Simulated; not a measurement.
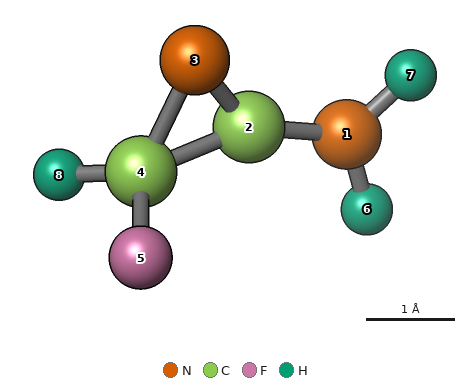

Figure 1. The structure (ball-and-stick view, seen at a tilt; atoms are numbered from 1 in the order of the input).

**Single-point calculation of C₂H₃FN₂**

System: C₂H₃FN₂.
Method: RKS SPW92 (LDA)/def2-TZVPP.

The geometry comes from this level: PBE0-D4/def2-TZVP.

The input:
```yaml
crystal:
  periodic: [false, false, false]
  atoms:
    - {symbol: N, position_ang: [-0.086683, 1.397070, -0.349229]}
    - {symbol: C, position_ang: [0.096713, 0.199731, 0.196194]}
    - {symbol: N, position_ang: [0.695823, -0.387042, 1.154531]}
    - {symbol: C, position_ang: [-0.102287, -1.199148, 0.246660]}
    - {symbol: F, position_ang: [0.570909, -2.005659, -0.636237]}
    - {symbol: H, position_ang: [-0.562094, 1.478214, -1.228338]}
    - {symbol: H, position_ang: [0.472837, 2.173143, -0.036617]}
    - {symbol: H, position_ang: [-0.993017, -1.713409, 0.597239]}
basis:
  gaussian: {orbitals: def2-TZVPP}
hamiltonian: {xc: lda}
output: {orbitals: {seedname: orbitals}}
```

Hardware: 2 threads of Arm Neoverse V1, 23 GiB of memory available, shared host.

Command:
```bash
dft run in.yaml --threads 2 --pin off --events-out ev --progress --plain --max-ram 4352MiB
```

Output:
```
Functional definition: SPW92
  name "SPW92"
  cite "Dirac, Proc. Camb. Phil. Soc. 26, 376 (1930) doi:10.1017/S0305004100016108"
  cite "Slater, Phys. Rev. 81, 385 (1951) doi:10.1103/PhysRev.81.385"
  cite "Perdew & Wang, Phys. Rev. B 45, 13244 (1992) doi:10.1103/PhysRevB.45.13244"
  exchange = slater_x
  correlation = pw_c
1003 factors; their error is unknown
mean field evaluation 1: about -7750.6864 eV, gradient 7.2e1 eV
mean field evaluation 2: about -7734.8912 eV, gradient 1.1e2 eV
mean field evaluation 4: about -7760.5730 eV, gradient 1.3e1 eV
mean field evaluation 8: about -7760.8758 eV, gradient 1.4e-1 eV
mean field evaluation 16: about -7760.8535 eV, gradient 5.5e-4 eV
mean field -7760.85351187 eV, -285.2061060659 hartree, gradient 3.8e-5 eV, S^2 0.000000; 0 other end points of the search recorded, 0 dependent functions left out
reference -7760.85354008 eV, -285.2061071024 hartree; 19, 19 occupied and 178, 178 virtual orbitals, 1003 factors
Total energy: -7760.85354008 eV, -285.2061071024 hartree
```

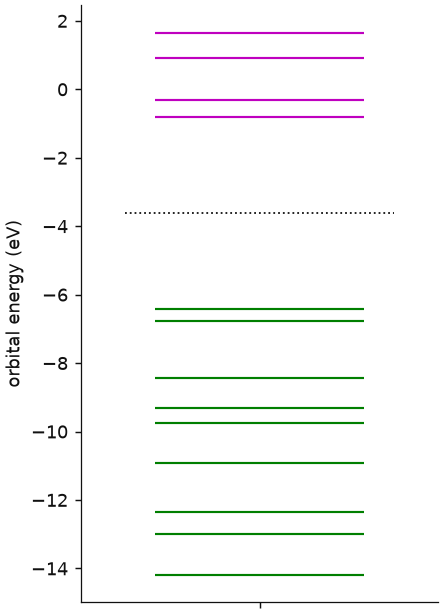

Figure 2. Orbital energies near the frontier; the dotted line parts filled from empty levels, and levels within 0.02 eV of each other stand side by side. Highest filled −6.42 eV, lowest empty −0.80 eV, 5.62 eV apart.

Results in brief:

- outcome: converged
- total energy: −7760.8535 eV
- SCF solution under orbital rotations: stable
- HOMO: −6.42 eV
- LUMO: −0.80 eV
- wall time: 1.2 s (CPU time 2.3 s)
- peak memory: 0.19 GiB
